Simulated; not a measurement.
# Eu2CN2O2: which magnetic order is lowest, part 2 of 2

Aim: find out whether Eu2CN2O2 carries moments, and which collinear order costs least.

Plane-wave spin-polarised DFT; first run at PBEsol with U = 6 eV on Eu f; each input names its own settings.

So far. Step 2 (Run 1 (ferro ++)): The run ends ferromagnetic, with moments up to 5.88 μB. Step 3 (Start 2: antiferro +−): The run ends antiferromagnetic, with moments up to 5.88 μB, 0.174 meV an atom below the first run in free energy.

### Step 4. Order 3, typed as antiferro q=(0,0,1/2) +−+−

Level of this step: PBEsol with U = 6 eV on Eu f; plane-wave spin-polarised DFT, collinear, default PAW files, self-consistent single point.

Wavevectors q are in fractions of the reciprocal vectors of the first cell as typed.

The cell is doubled to 14 atoms to hold this order.

input.yaml

```yaml
crystal:
  lattice:
    - [3.8620777145, 0.0, 0.0]
    - [-1.9310388572, 3.3446574121, 0.0]
    - [0.0, 0.0, 16.70811]
  atoms:
    - { symbol: Eu, position: [0.33333333, 0.66666667, 0.410377], spin: 7.0 }
    - { symbol: Eu, position: [0.33333333, 0.66666667, 0.910377], spin: -7.0 }
    - { symbol: Eu, position: [0.66666667, 0.33333333, 0.089623], spin: 7.0 }
    - { symbol: Eu, position: [0.66666667, 0.33333333, 0.589623], spin: -7.0 }
    - { symbol: C, position: [0.0, 0.0, 0.25] }
    - { symbol: C, position: [0.0, 0.0, 0.75] }
    - { symbol: "N", position: [0.0, 0.0, 0.1759545] }
    - { symbol: "N", position: [0.0, 0.0, 0.6759545] }
    - { symbol: "N", position: [0.0, 0.0, 0.3240455] }
    - { symbol: "N", position: [0.0, 0.0, 0.8240455] }
    - { symbol: O, position: [0.33333333, 0.66666667, 0.051705] }
    - { symbol: O, position: [0.33333333, 0.66666667, 0.551705] }
    - { symbol: O, position: [0.66666667, 0.33333333, 0.448295] }
    - { symbol: O, position: [0.66666667, 0.33333333, 0.948295] }
magnetization:
  spin_polarized: true
kpoints:
  mp_grid: { grid: [10, 10, 2] }
hamiltonian:
  xc: pbesol
  hubbard:
    sites: [{ species: Eu, l: f, u_eff: 6.0 }]
    projectors: ortho-atomic
scf:
  occupations: { method: fermi_dirac, width: 0.02 }
  lower_state_search: "off"
checkpoint:
  write: ground.run
  compress: false
  write_wavefunctions: false
  write_every: 100000
```

Started as:

```sh
> dft run input.yaml --threads 4 --pin off --max-ram 8192MiB --backend cpu --events-out ev --progress --plain --runs-dir out
```

Numbers of over 12 decimals in the logs are rounded to 6 here.

Log:

```text
[...]
Crystal: 14 atoms, lattice volume = 215.824 Å³
Basis set: ecut = 420 eV, 4231 PW (Γ)
Bands: 89, of which v1, the nominal top of the filled ones, is band 60 counted from 1 (59 counted from 0)
Symmetry: 12 space group operations
[...]
k-points: 28 of 200
[...]
Starting moments: Σ|m| = 28 μB on 4 of 14 sites
[...]
Free energy (F): -38919.722352 eV
[...]
Internal energy: -38919.722352 eV  (E = F + TS)
E sigma→0 (E₀):  -38919.722352 eV
Fermi energy:    8.422269 eV
[...]
Occupation matrices written to <dir>
[key lines of the parts left out:]
SCF converged after 22 iterations
Magnetization: 0.0000 μB (60.0000 up, 60.0000 down)
```

It took 20 s on 4 threads of Arm Neoverse V2, shared host; peak memory 1.4 GiB.

Site moment by atom:

```csv
atom,site moment (μB)
Eu1,5.88
Eu2,-5.88
Eu3,5.88
Eu4,-5.88
C5,0.00
C6,0.00
N7,-0.01
N8,0.01
N9,-0.01
N10,0.01
O11,-0.03
O12,0.03
O13,-0.03
O14,0.03
```

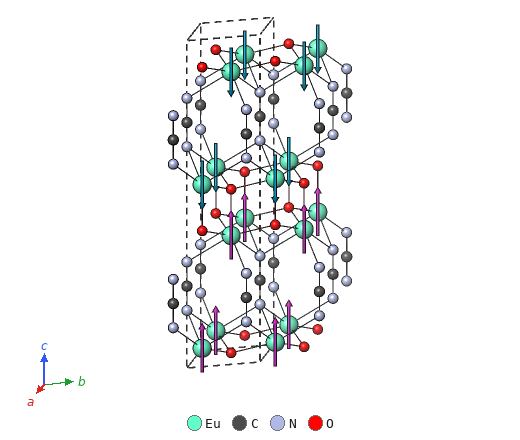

Site moment as arrows, the longest 5.88 μB. Up and down stand for the sign. Arrows give size and sign along the axis of quantisation, drawn up and down the page. The two directions have two colours. 2×2×1 cells are drawn. Some periodic images of atoms are drawn too.

The run ends antiferromagnetic, with moments up to 5.88 μB, 0.148 meV an atom below the first run in free energy.

### Step 5. Run 4 (antiferro q=(0,0,1/2) +−−+)

A self-consistent run from these starting moments shows which magnetic state they lead to.

This order needs a doubled cell of 14 atoms.

Edit input.yaml of step 4 so:

```diff
@@ -8,4 +8,4 @@
     - { symbol: Eu, position: [0.33333333, 0.66666667, 0.910377], spin: -7.0 }
-    - { symbol: Eu, position: [0.66666667, 0.33333333, 0.089623], spin: 7.0 }
-    - { symbol: Eu, position: [0.66666667, 0.33333333, 0.589623], spin: -7.0 }
+    - { symbol: Eu, position: [0.66666667, 0.33333333, 0.089623], spin: -7.0 }
+    - { symbol: Eu, position: [0.66666667, 0.33333333, 0.589623], spin: 7.0 }
     - { symbol: C, position: [0.0, 0.0, 0.25] }
```

Log:

```text
[...]
Crystal: 14 atoms, lattice volume = 215.824 Å³
Basis set: ecut = 420 eV, 4231 PW (Γ)
Bands: 89, of which v1, the nominal top of the filled ones, is band 60 counted from 1 (59 counted from 0)
Symmetry: 12 space group operations
[...]
k-points: 28 of 200
[...]
Starting moments: Σ|m| = 28 μB on 4 of 14 sites
[...]
Free energy (F): -38919.720751 eV
[...]
Internal energy: -38919.720751 eV  (E = F + TS)
E sigma→0 (E₀):  -38919.720751 eV
Fermi energy:    8.400115 eV
[...]
Occupation matrices written to <dir>
[key lines of the parts left out:]
SCF converged after 24 iterations
Magnetization: 0.0000 μB (60.0000 up, 60.0000 down)
```

It took 21 s on 4 threads; peak memory 1.4 GiB; 80 s of CPU time.

The run ends antiferromagnetic, with moments up to 5.88 μB.

### Step 6. Run 5 (antiferro q=(0,1/2,0) +−−+)

The density is converged from the given moments; the state reached depends on that start.

This order needs a doubled cell of 14 atoms.

This run holds the same structure in another cell (b 3.862 → 7.724 Å, c 16.708 → 8.354 Å).

input.yaml, the sections that differ from step 5:

```yaml
crystal:
  lattice:
    - [3.8620777145, 0.0, 0.0]
    - [-3.8620777144, 6.6893148242, 0.0]
    - [0.0, 0.0, 8.354055]
  atoms:
    - { symbol: Eu, position: [0.33333333, 0.333333335, 0.820754], spin: 7.0 }
    - { symbol: Eu, position: [0.33333333, 0.833333335, 0.820754], spin: -7.0 }
    - { symbol: Eu, position: [0.66666667, 0.166666665, 0.179246], spin: -7.0 }
    - { symbol: Eu, position: [0.66666667, 0.666666665, 0.179246], spin: 7.0 }
    - { symbol: C, position: [0.0, 0.0, 0.5] }
    - { symbol: C, position: [0.0, 0.5, 0.5] }
    - { symbol: "N", position: [0.0, 0.0, 0.351909] }
    - { symbol: "N", position: [0.0, 0.5, 0.351909] }
    - { symbol: "N", position: [0.0, 0.0, 0.648091] }
    - { symbol: "N", position: [0.0, 0.5, 0.648091] }
    - { symbol: O, position: [0.33333333, 0.333333335, 0.10341] }
    - { symbol: O, position: [0.33333333, 0.833333335, 0.10341] }
    - { symbol: O, position: [0.66666667, 0.166666665, 0.89659] }
    - { symbol: O, position: [0.66666667, 0.666666665, 0.89659] }
kpoints:
  mp_grid: { grid: [10, 5, 4] }
# magnetization, hamiltonian, scf, checkpoint: as in step 5
```

Log:

```text
[...]
Crystal: 14 atoms, lattice volume = 215.824 Å³
Basis set: ecut = 420 eV, 4205 PW (Γ)
Bands: 89, of which v1, the nominal top of the filled ones, is band 60 counted from 1 (59 counted from 0)
Symmetry: 4 space group operations
[...]
k-points: 66 of 200
[...]
Starting moments: Σ|m| = 28 μB on 4 of 14 sites
[...]
Free energy (F): -38919.720922 eV
[...]
Internal energy: -38919.720922 eV  (E = F + TS)
E sigma→0 (E₀):  -38919.720922 eV
Fermi energy:    8.402988 eV
[...]
Occupation matrices written to <dir>
[key lines of the parts left out:]
SCF converged after 30 iterations
Magnetization: 0.0000 μB (60.0000 up, 60.0000 down)
```

The job ended after 81 s (4 threads; peak memory 2.3 GiB; 5.3 min of CPU time).

The run ends antiferromagnetic, with moments up to 5.88 μB.

### Step 7. Start 6: antiferro q=(0,1/2,1/2) +−+−

This order needs a doubled cell of 14 atoms.

This run holds the same structure in another cell (c 8.354 → 9.204 Å, α 90.0 → 65.2°, β 90.0 → 102.1°).

input.yaml, the sections that differ from step 6:

```yaml
crystal:
  lattice:
    - [3.8620777145, 0.0, 0.0]
    - [-3.8620777144, 6.6893148242, 0.0]
    - [-1.9310388572, 3.3446574121, 8.354055]
  atoms:
    - { symbol: Eu, position: [0.33333333, 0.922956335, 0.820754], spin: 7.0 }
    - { symbol: Eu, position: [0.33333333, 0.422956335, 0.820754], spin: -7.0 }
    - { symbol: Eu, position: [0.66666667, 0.077043665, 0.179246], spin: 7.0 }
    - { symbol: Eu, position: [0.66666667, 0.577043665, 0.179246], spin: -7.0 }
    - { symbol: C, position: [0.0, 0.75, 0.5] }
    - { symbol: C, position: [0.0, 0.25, 0.5] }
    - { symbol: "N", position: [0.0, 0.8240455, 0.351909] }
    - { symbol: "N", position: [0.0, 0.3240455, 0.351909] }
    - { symbol: "N", position: [0.0, 0.6759545, 0.648091] }
    - { symbol: "N", position: [0.0, 0.1759545, 0.648091] }
    - { symbol: O, position: [0.33333333, 0.281628335, 0.10341] }
    - { symbol: O, position: [0.33333333, 0.781628335, 0.10341] }
    - { symbol: O, position: [0.66666667, 0.718371665, 0.89659] }
    - { symbol: O, position: [0.66666667, 0.218371665, 0.89659] }
kpoints:
  mp_grid: { grid: [9, 9, 9] }
# magnetization, hamiltonian, scf, checkpoint: as in step 6
```

Log:

```text
[...]
Crystal: 14 atoms, lattice volume = 215.824 Å³
Basis set: ecut = 420 eV, 4223 PW (Γ)
Bands: 89, of which v1, the nominal top of the filled ones, is band 60 counted from 1 (59 counted from 0)
Symmetry: 4 space group operations
[...]
k-points: 205 of 729
[...]
Starting moments: Σ|m| = 28 μB on 4 of 14 sites
[...]
Free energy (F): -38919.721166 eV
[...]
Internal energy: -38919.721166 eV  (E = F + TS)
E sigma→0 (E₀):  -38919.721166 eV
Fermi energy:    8.402039 eV
[...]
Occupation matrices written to <dir>
[key lines of the parts left out:]
SCF converged after 28 iterations
Magnetization: 0.0000 μB (60.0000 up, 60.0000 down)
```

Elapsed: 3.8 min, on 4 threads; peak memory 5.5 GiB.

The run ends antiferromagnetic, with moments up to 5.88 μB, 0.0628 meV an atom below the first run in free energy.

### Step 8. Ranking

Lowest of the starts tried; no proof of the ground state. Ranking, by row:

```csv
typed order,final state,order kept,energy over the lowest (meV an atom),energy (meV a magnetic atom),largest moment (μB),net moment (μB a cell),atoms
antiferro +-,antiferromagnetic,yes,0,0,5.883,0,7
"antiferro q=(0,0,1/2) +-+-",antiferromagnetic,yes,0.027,0.093,5.883,0,14
"antiferro q=(0,1/2,1/2) +-+-",antiferromagnetic,yes,0.111,0.389,5.883,0,14
"antiferro q=(0,1/2,0) +--+",antiferromagnetic,yes,0.129,0.45,5.883,0,14
"antiferro q=(0,0,1/2) +--+",antiferromagnetic,yes,0.141,0.493,5.883,0,14
ferro ++,ferromagnetic,yes,0.174,0.609,5.882,12,7
```

### Step 9. Do the couplings give these energies?

Couplings from a run on the lowest state (constrained moments), the nearest shells, then any above a tenth of the largest J:

```csv
pair,distance (Å),mean J (meV),range within the shell (meV)
Eu–Eu,3.73,-0.0896,0
Eu–Eu,3.86,0.0558,0
Eu–Eu,5.37,-0.0034,0
Eu–Eu,5.80,-0.00667,0
Eu–Eu,6.62,0.00103,0
Eu–Eu,6.69,-1.2e-4,0
Eu–Eu,6.97,-0.0118,0
Eu–Eu,7.72,4.4e-4,0
```

With E = −Σ J e·e over ordered pairs, summed pair by pair out to 11.57 Å, the orders cost (meV a magnetic atom):

```csv
typed order,self-consistent,from the couplings
antiferro +-,0.0,0.0
"antiferro q=(0,0,1/2) +-+-",0.1,0.1
"antiferro q=(0,1/2,1/2) +-+-",0.4,0.6
"antiferro q=(0,1/2,0) +--+",0.5,0.7
"antiferro q=(0,0,1/2) +--+",0.5,0.5
ferro ++,0.6,0.7
```

### Step 10. What came out

```yaml
lowest_state_found: antiferromagnetic (typed antiferro +−)
largest_site_moment_in_that_state: 5.88 μB
net_moment_a_cell_in_that_state: 0 μB
next_state: antiferromagnetic, 0.0929 meV a magnetic atom higher
```

What this shows: Of the runs that finished, the antiferromagnetic state from the start «antiferro +−» lies lowest, with moments up to 5.88 μB, 0.093 meV a magnetic atom below the next, another antiferromagnetic state. The two lowest states lie so close that the mesh, the functional or spin–orbit coupling could swap them. The moments on Eu change by no more than 1 % between the orders, so they keep their size. The couplings rank the orders otherwise than the self-consistent runs; why was not tested.

To bear in mind: The k meshes of the cells are not all equivalent, which blurs small differences. Only 6 distinct end states were reached, which is no proof of the ground state: further patterns and wavevectors are not in the ranking. The cell is a computed entry of a database, at its computed volume; whether it is the phase that this substance takes at low temperature was not checked, so the results belong to this structure alone. The program's own search for lower states was off in the run that this rests on. Open f shells have many stationary orbital fillings and no spin–orbit coupling acts here, so the state need not be the lowest and spin-only moments miss the orbital part.

[Logs and program files are shortened in this print: banners, set-up blocks, solver, clock and traceback lines can be left out without a mark of their own.]

[Logs are printed without paths, hosts, clocks, repeated set-up lines and the standing remarks that a program may print on its own settings, such as how far it seeks lower states.]

[Hosts, paths, dates, database ids (printed as entryN), source tags and the programs' standing remarks are cut or masked in the printed files.]

[Where a cell is said to come from a database of computed structures, the database is the Materials Project.]
